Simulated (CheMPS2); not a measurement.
# SnCl2 (SMILES [Cl][Sn][Cl]): DMRG/STO-3G

Aim: the vertical ionisation energy of SnCl2 at DMRG/STO-3G, from 2 runs. 

The results are computed with CheMPS2 1.8.12.

3 further runs of the same task are left out: 1 that didn't finish, 2 set aside as unsound or not needed.

### 1 Starting point

SnCl2: 3 atoms, total charge 0, spin state singlet. SMILES: `[Cl][Sn][Cl]`. The shape is that of a PBE0-D4/def2-TZVP optimisation.

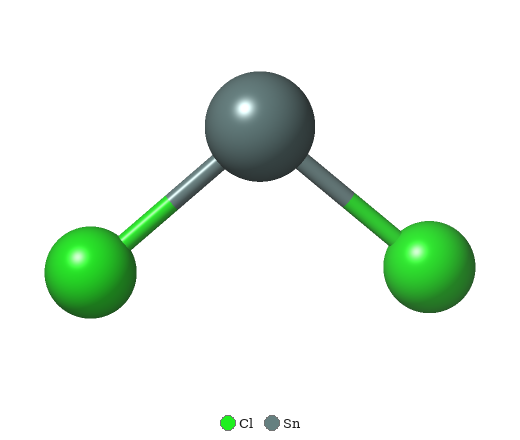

Viewed from a chosen angle; chlorine green, tin teal.

### 2 A single-point energy at DMRG/STO-3G

Contents of prepare.py:

```python
from pyscf import ao2mo, cc, dft, gto, mcscf, mp, scf
from pyscf.tools import fcidump

mol = gto.M(atom=[
    ("Cl", (1.154200, 1.220700, 0.756000)),
    ("Sn", (-0.796900, 0.518900, -0.376600)),
    ("Cl", (-0.368200, -1.804500, -0.392600)),
], basis="sto-3g", charge=0, verbose=4)
print("basis functions = %d" % (mol.nao))
mf = scf.RHF(mol)
mf.conv_tol = 1e-10
mf.max_cycle = 200
mf.kernel()
if not mf.converged:
    mf = mf.newton().run(mf.mo_coeff, mf.mo_occ)
print("SCF energy = %.10f" % (mf.e_tot))
ref = mf
pt = mp.MP2(ref, frozen=28).run()
mycc = cc.CCSD(ref, frozen=28)
mycc.max_cycle = 150
mycc.kernel()
print("E(MP2) = %.10f" % (pt.e_tot))
if mycc.converged:
    print("CCSD total energy = %.10f" % (mycc.e_tot))
    print("CCSD(T) total energy = %.10f" % (mycc.e_tot + mycc.ccsd_t()))
    print("T1 = %.4f" % (mycc.get_t1_diagnostic()))
ks = dft.RKS(mol, xc="hse06").set(conv_tol=1e-9, verbose=3).run()
if ks.converged:
    print(f"E(HSE06) = {ks.e_tot:.8f}")
ks = dft.RKS(mol, xc="revpbe").set(conv_tol=1e-9, verbose=3).run()
if ks.converged:
    print(f"E(revPBE) = {ks.e_tot:.8f}")
ks = dft.RKS(mol, xc="m06l").set(conv_tol=1e-9, verbose=3).run()
if ks.converged:
    print("E(M06-L) = %.8f" % (ks.e_tot))
ks = dft.RKS(mol, xc="pbe").set(conv_tol=1e-9, verbose=3).run()
if ks.converged:
    print(f"E(PBE) = {ks.e_tot:.8f}")
occ_no, mo = mcscf.addons.make_natural_orbitals(mp.MP2(mf, frozen=28).run())
mf.mo_coeff = mo
cas = mcscf.CASCI(mf, 17, 28)
h1, ecore = cas.get_h1eff()
fcidump.from_integrals("FCIDUMP", h1, cas.get_h2eff(), 17, 28, nuc=ecore, ms=0)
ci = mcscf.CASCI(mf, 17, (14, 14))
ci.fix_spin_(ss=0)
ci.fcisolver.conv_tol = 1e-10
ci.fcisolver.max_cycle = 200
ci.kernel()
print("exact diagonalisation = %.10f" % (ci.e_tot))
```

Contents of chemps2.input:

```
FCIDUMP = FCIDUMP
GROUP = 0
MULTIPLICITY = 1
NELECTRONS = 28
IRREP = 0
EXCITATION = 0
SWEEP_STATES = 75, 112, 150, 150
SWEEP_ENERGY_CONV = 1e-04, 1e-04, 1e-04, 1e-06
SWEEP_MAX_SWEEPS = 2, 4, 3, 6
SWEEP_NOISE_PREFAC = 0.05, 0.05, 0.005, 0.0
SWEEP_DVDSON_RTOL = 3e-04, 3e-04, 3e-04, 3e-05
NOCC = 0
NACT = 17
NVIR = 0
MOLCAS_FIEDLER = TRUE
PRINT_CORR = TRUE
TMP_FOLDER = .
```

Command:

```sh
$ python prepare.py && chemps2 --file=chemps2.input
```

Output:

```text
$ python prepare.py

[INPUT] verbose = 4
[INPUT] num. atoms = 3
[INPUT] num. electrons = 84
[INPUT] charge = 0
[INPUT] spin (= nelec alpha-beta = 2S) = 0
[INPUT] symmetry False subgroup None
[INPUT] Mole.unit = angstrom
[INPUT] Symbol           X                Y                Z      unit          X                Y                Z       unit  Magmom
[INPUT]  1 Cl     1.154200000000   1.220700000000   0.756000000000 AA    2.181121892973   2.306788680257   1.428632950171 Bohr   0.0
[INPUT]  2 Sn    -0.796900000000   0.518900000000  -0.376600000000 AA   -1.505922748666   0.980578886037  -0.711670858511 Bohr   0.0
[INPUT]  3 Cl    -0.368200000000  -1.804500000000  -0.392600000000 AA   -0.695797159065  -3.410010791778  -0.741906476504 Bohr   0.0

nuclear repulsion = 423.522351831536
number of shells = 21
number of NR pGTOs = 135
number of NR cGTOs = 45
basis = sto-3g
ecp = {}
CPU time:         0.35
basis functions = 45

******** <class 'pyscf.scf.hf.RHF'> ********
method = RHF
initial guess = minao
damping factor = 0
level_shift factor = 0
DIIS = <class 'pyscf.scf.diis.CDIIS'>
diis_start_cycle = 1
diis_space = 8
diis_damp = 0
SCF conv_tol = 1e-10
SCF conv_tol_grad = None
SCF max_cycles = 200
direct_scf = True
direct_scf_tol = 1e-13
chkfile to save SCF result = tmplgr838pi
max_memory 1800 MB (current use 108 MB)
Set gradient conv threshold to 1e-05
Initial guess from minao.
init E= -6854.83492768038
  HOMO = -0.560835407469862  LUMO = -0.335714805481473  gap/eV = 6.12584
cycle= 1 E= -6872.5732674902  delta_E= -17.7  |g|= 0.218  |ddm|= 2.21
  HOMO = -0.266450616739367  LUMO = 0.0914439871697225  gap/eV = 9.73881
cycle= 2 E= -6872.58714132289  delta_E= -0.0139  |g|= 0.0308  |ddm|= 0.407
  HOMO = -0.260025758262142  LUMO = 0.102278510920983  gap/eV = 9.85880
cycle= 3 E= -6872.58793021831  delta_E= -0.000789  |g|= 0.00795  |ddm|= 0.11
  HOMO = -0.261377738462606  LUMO = 0.100608300958463  gap/eV = 9.85014
cycle= 4 E= -6872.58801691603  delta_E= -8.67e-05  |g|= 0.00209  |ddm|= 0.0412
  HOMO = -0.260809133009317  LUMO = 0.101392127990701  gap/eV = 9.85600
cycle= 5 E= -6872.58802396909  delta_E= -7.05e-06  |g|= 0.000409  |ddm|= 0.0126
  HOMO = -0.260842876530188  LUMO = 0.101362655951498  gap/eV = 9.85611
cycle= 6 E= -6872.58802420787  delta_E= -2.39e-07  |g|= 4.42e-05  |ddm|= 0.00204
  HOMO = -0.260835053070801  LUMO = 0.101371633880941  gap/eV = 9.85615
cycle= 7 E= -6872.58802421053  delta_E= -2.66e-09  |g|= 6.74e-06  |ddm|= 0.000206
  HOMO = -0.260834495608576  LUMO = 0.101371198222657  gap/eV = 9.85612
cycle= 8 E= -6872.58802421056  delta_E= -2.91e-11  |g|= 6.96e-07  |ddm|= 2.9e-05
  HOMO = -0.260834505333994  LUMO = 0.101371169106275  gap/eV = 9.85612
Extra cycle  E= -6872.58802421055  delta_E= 7.28e-12  |g|= 2.7e-07  |ddm|= 1.99e-06
converged SCF energy = -6872.58802421055
SCF energy = -6872.5880242106

******** <class 'pyscf.mp.mp2.RMP2'> ********
nocc = 14, nmo = 17
frozen orbitals 28
max_memory 1800 MB (current use 127 MB)
E(RMP2) = -6872.61949390515  E_corr = -0.0314696945942558
E(SCS-RMP2) = -6872.62235955455  E_corr = -0.0343353439975708
E_corr(same-spin) = -0.00395571867177238
E_corr(oppo-spin) = -0.0275139759224834

******** <class 'pyscf.cc.ccsd.CCSD'> ********
CC2 = 0
CCSD nocc = 14, nmo = 17
frozen orbitals 28
max_cycle = 150
direct = 0
conv_tol = 1e-07
conv_tol_normt = 1e-05
diis_space = 6
diis_start_cycle = 0
diis_start_energy_diff = 1e+09
max_memory 1800 MB (current use 128 MB)
Init t2, MP2 energy = -6872.61949390528  E_corr(MP2) -0.0314696947292846
Init E_corr(CCSD) = -0.0314696947293338
cycle = 1  E_corr(CCSD) = -0.0376714352640015  dE = -0.00620174053  norm(t1,t2) = 0.0537874
cycle = 2  E_corr(CCSD) = -0.0409940787600233  dE = -0.0033226435  norm(t1,t2) = 0.0222343
cycle = 3  E_corr(CCSD) = -0.0426340701737899  dE = -0.00163999141  norm(t1,t2) = 0.0106227
cycle = 4  E_corr(CCSD) = -0.0430264900344339  dE = -0.000392419861  norm(t1,t2) = 0.00291296
cycle = 5  E_corr(CCSD) = -0.0429713723543925  dE = 5.511768e-05  norm(t1,t2) = 0.000814624
cycle = 6  E_corr(CCSD) = -0.0429744185321  dE = -3.04617771e-06  norm(t1,t2) = 0.000110502
cycle = 7  E_corr(CCSD) = -0.0429732073376974  dE = 1.2111944e-06  norm(t1,t2) = 3.88942e-05
cycle = 8  E_corr(CCSD) = -0.0429726335570689  dE = 5.73780629e-07  norm(t1,t2) = 9.14583e-06
cycle = 9  E_corr(CCSD) = -0.0429724718181385  dE = 1.6173893e-07  norm(t1,t2) = 3.49581e-06
cycle = 10  E_corr(CCSD) = -0.0429725658431843  dE = -9.40250458e-08  norm(t1,t2) = 7.92544e-07
CCSD converged
E(CCSD) = -6872.630996776395  E_corr = -0.04297256584318432
E(MP2) = -6872.6194939051
CCSD total energy = -6872.6309967764
CCSD(T) correction = -0.00173901617315996
CCSD(T) total energy = -6872.6327357926
T1 = 0.0094
radial grids:
    Treutler-Ahlrichs [JCP 102, 346 (1995); DOI:10.1063/1.469408] (M4) radial grids

becke partition: Becke, JCP 88, 2547 (1988); DOI:10.1063/1.454033
pruning grids: <function nwchem_prune at 0x74037bb83b00>
grids dens level: 3
symmetrized grids: False
atomic radii adjust function: <function treutler_atomic_radii_adjust at 0x74037bbb40e0>
tot grids = 59720
converged SCF energy = -6875.23040027318
E(HSE06) = -6875.23040027
radial grids:
    Treutler-Ahlrichs [JCP 102, 346 (1995); DOI:10.1063/1.469408] (M4) radial grids

becke partition: Becke, JCP 88, 2547 (1988); DOI:10.1063/1.454033
pruning grids: <function nwchem_prune at 0x74037bb83b00>
grids dens level: 3
[... 3 lines left out ...]
converged SCF energy = -6875.29521568493
[... 10 lines left out ...]
converged SCF energy = -6875.96775415351
[... 10 lines left out ...]
converged SCF energy = -6874.79537583184
[... 15 lines left out ...]
sorting_mo_energy = False
[... 15 lines left out ...]
CASCI converged
[... 72 lines left out ...]
***     Minimum energy           = -6872.61275214939
***     Maximum discarded weight = 0
[... 34 lines left out ...]
***     Minimum energy           = -6872.62828851807
***     Maximum discarded weight = 5.63530727820375e-09
[... 6 lines left out ...]
***     Minimum energy           = -6872.6331179508
***     Maximum discarded weight = 1.06344825994116e-06
[... 5 lines left out ...]
***     Minimum energy           = -6872.63312332045
***     Maximum discarded weight = 1.05154132442782e-06
[... 7 lines left out ...]
***     Maximum discarded weight during the last sweep     = 1.05154132442782e-06
[... 5 lines left out ...]
***     Minimum energy           = -6872.63312887776
***     Maximum discarded weight = 3.29065266943009e-08
[... 5 lines left out ...]
***     Minimum energy           = -6872.63312924235
***     Maximum discarded weight = 5.34822918107403e-08
[... 7 lines left out ...]
***     Maximum discarded weight during the last sweep     = 5.34822918107403e-08
[... 5 lines left out ...]
***     Minimum energy           = -6872.63312954332
***     Maximum discarded weight = 7.24765883588973e-09
[... 5 lines left out ...]
***     Minimum energy           = -6872.63312952598
***     Maximum discarded weight = 1.59582533461985e-18
[... 7 lines left out ...]
***     Maximum discarded weight during the last sweep     = 1.59582533461985e-18
[... 5 lines left out ...]
***     Minimum energy           = -6872.63312958627
***     Maximum discarded weight = 8.56469626493252e-09
[... 5 lines left out ...]
***     Minimum energy           = -6872.63312960794
***     Maximum discarded weight = 9.10972000021282e-09
[... 7 lines left out ...]
***     Maximum discarded weight during the last sweep     = 9.10972000021282e-09
[... 18 lines left out ...]
Spin correlation function = 4 * ( < S_i^z S_j^z > - < S_i^z > * < S_j^z > )
Hamiltonian index order is used!

   Columns 1 to 8

    0.000041   -0.000000    0.000002   -0.000004   -0.000004   -0.000000    0.000000   -0.000000
   -0.000000    0.000051   -0.000003   -0.000001   -0.000001   -0.000000   -0.000000   -0.000000
    0.000002   -0.000003    0.000054   -0.000002   -0.000005   -0.000000   -0.000000   -0.000001
[... 13 lines of this table left out ...]
   -0.000018   -0.000012   -0.000006    0.000002   -0.000001   -0.000008    0.000006   -0.000547

   Columns 9 to 16

   -0.000000    0.000000    0.000000   -0.000005   -0.000001   -0.000008    0.000001   -0.000004
   -0.000000   -0.000000   -0.000001   -0.000005    0.000000   -0.000018   -0.000014    0.000003
   -0.000000    0.000000   -0.000001    0.000001   -0.000004   -0.000010    0.000003   -0.000030
[... 13 lines of this table left out ...]
   -0.000937    0.000048    0.000021   -0.002928   -0.002487   -0.002597   -0.000474   -0.005616

   Columns 17 to 17

   -0.000018
   -0.000012
   -0.000006
    0.000002
   -0.000001
   -0.000008
    0.000006
   -0.000547
   -0.000937
    0.000048
    0.000021
   -0.002928
   -0.002487
   -0.002597
   -0.000474
   -0.005616
    0.015553

--------------------------------------------------------
Spin-flip correlation function = < S_i^+ S_j^- > + < S_i^- S_j^+ >
Hamiltonian index order is used!

   Columns 1 to 8

    0.000041   -0.000000    0.000002   -0.000004   -0.000004   -0.000000    0.000000   -0.000000
   -0.000000    0.000051   -0.000003   -0.000001   -0.000001   -0.000000   -0.000000   -0.000000
    0.000002   -0.000003    0.000054   -0.000002   -0.000005   -0.000000   -0.000000   -0.000001
[... 13 lines of this table left out ...]
   -0.000018   -0.000012   -0.000006    0.000002   -0.000001   -0.000008    0.000006   -0.000547

   Columns 9 to 16

   -0.000000    0.000000    0.000000   -0.000005   -0.000001   -0.000008    0.000001   -0.000004
   -0.000000   -0.000000   -0.000001   -0.000005    0.000000   -0.000018   -0.000014    0.000003
   -0.000000    0.000000   -0.000001    0.000001   -0.000004   -0.000010    0.000003   -0.000030
[... 13 lines of this table left out ...]
   -0.000937    0.000048    0.000021   -0.002928   -0.002487   -0.002597   -0.000474   -0.005616

   Columns 17 to 17

   -0.000018
   -0.000012
   -0.000006
    0.000002
   -0.000001
   -0.000008
    0.000006
   -0.000547
   -0.000937
    0.000048
    0.000021
   -0.002928
   -0.002487
   -0.002597
   -0.000474
   -0.005616
    0.015553

--------------------------------------------------------
Density correlation function = < n_i n_j > - < n_i > * < n_j >
Hamiltonian index order is used!

   Columns 1 to 8

    0.000063    0.000007    0.000008    0.000005    0.000004    0.000000    0.000000    0.000000
    0.000007    0.000083    0.000008    0.000004    0.000006    0.000000    0.000000    0.000000
    0.000008    0.000008    0.000103    0.000005    0.000005    0.000000    0.000000    0.000001
[... 13 lines of this table left out ...]
   -0.000053   -0.000054   -0.000048   -0.000011   -0.000022   -0.000237   -0.000220   -0.001476

   Columns 9 to 16

    0.000000    0.000000    0.000001    0.000004    0.000002    0.000007   -0.000016   -0.000034
    0.000000   -0.000000    0.000001    0.000006    0.000001    0.000015   -0.000065   -0.000013
    0.000000    0.000002    0.000002    0.000007    0.000003    0.000013   -0.000018   -0.000090
[... 13 lines of this table left out ...]
   -0.002198   -0.003086   -0.004041   -0.015311   -0.015073   -0.010849    0.006428    0.008025

   Columns 17 to 17

   -0.000053
   -0.000054
   -0.000048
   -0.000011
   -0.000022
   -0.000237
   -0.000220
   -0.001476
   -0.002198
   -0.003086
   -0.004041
   -0.015311
   -0.015073
   -0.010849
    0.006428
    0.008025
    0.038225

--------------------------------------------------------
Singlet diradical correlation function = < d_i,up d_j,down > + < d_i,down d_j,up > - < d_i,up > * < d_j,down > - < d_i,down > * < d_j,up >
Hamiltonian index order is used!

   Columns 1 to 8

   -0.000000    0.000004    0.000003    0.000005    0.000004    0.000000    0.000000    0.000000
    0.000004   -0.000000    0.000006    0.000002    0.000003    0.000000    0.000000    0.000000
    0.000003    0.000006   -0.000000    0.000003    0.000005    0.000000    0.000000    0.000001
[... 13 lines of this table left out ...]
    0.000018    0.000026    0.000022    0.000004    0.000007    0.000050    0.000048    0.000800

   Columns 9 to 16

    0.000000    0.000000    0.000000    0.000005    0.000002    0.000008    0.000006    0.000010
    0.000000    0.000000    0.000001    0.000006    0.000001    0.000018    0.000030    0.000005
    0.000000    0.000001    0.000001    0.000003    0.000004    0.000011    0.000006    0.000036
[... 13 lines of this table left out ...]
    0.001065    0.001316    0.001815    0.004590    0.005598    0.003991    0.003307    0.006689

   Columns 17 to 17

    0.000018
    0.000026
    0.000022
    0.000004
    0.000007
    0.000050
    0.000048
    0.000800
    0.001065
    0.001316
    0.001815
    0.004590
    0.005598
    0.003991
    0.003307
    0.006689
   -0.000121

--------------------------------------------------------
Two-orbital mutual information = 0.5 * ( s1(i) + s1(j) - s2(i,j) ) * ( 1 - delta(i,j) )
Hamiltonian index order is used!

   Columns 1 to 8

    0           0.000027    0.000034    0.000020    0.000019    0.000008    0.000007    0.000008
    0.000027    0           0.000030    0.000013    0.000025    0.000004    0.000004    0.000002
    0.000034    0.000030    0           0.000018    0.000019    0.000008    0.000010    0.000015
[... 13 lines of this table left out ...]
    0.000089    0.000100    0.000084    0.000009    0.000024    0.000459    0.000401    0.002732

   Columns 9 to 16

    0.000009    0.000002    0.000002    0.000030    0.000016    0.000025    0.000016    0.000041
    0.000004    0.000012    0.000016    0.000023    0.000005    0.000062    0.000135    0.000015
    0.000011    0.000003    0.000003    0.000022    0.000042    0.000035    0.000019    0.000187
[... 13 lines of this table left out ...]
    0.003547    0.004319    0.005318    0.025445    0.024880    0.018235    0.010537    0.017854

   Columns 17 to 17

    0.000089
    0.000100
    0.000084
    0.000009
    0.000024
    0.000459
    0.000401
    0.002732
    0.003547
    0.004319
    0.005318
    0.025445
    0.024880
    0.018235
    0.010537
    0.017854
    0

--------------------------------------------------------
```

Run time: 47 s. Hardware: 1 thread of Intel Xeon 6975P-C (Granite Rapids), shared host; peak memory 0.28 GiB.

[end of part 1 of 2]
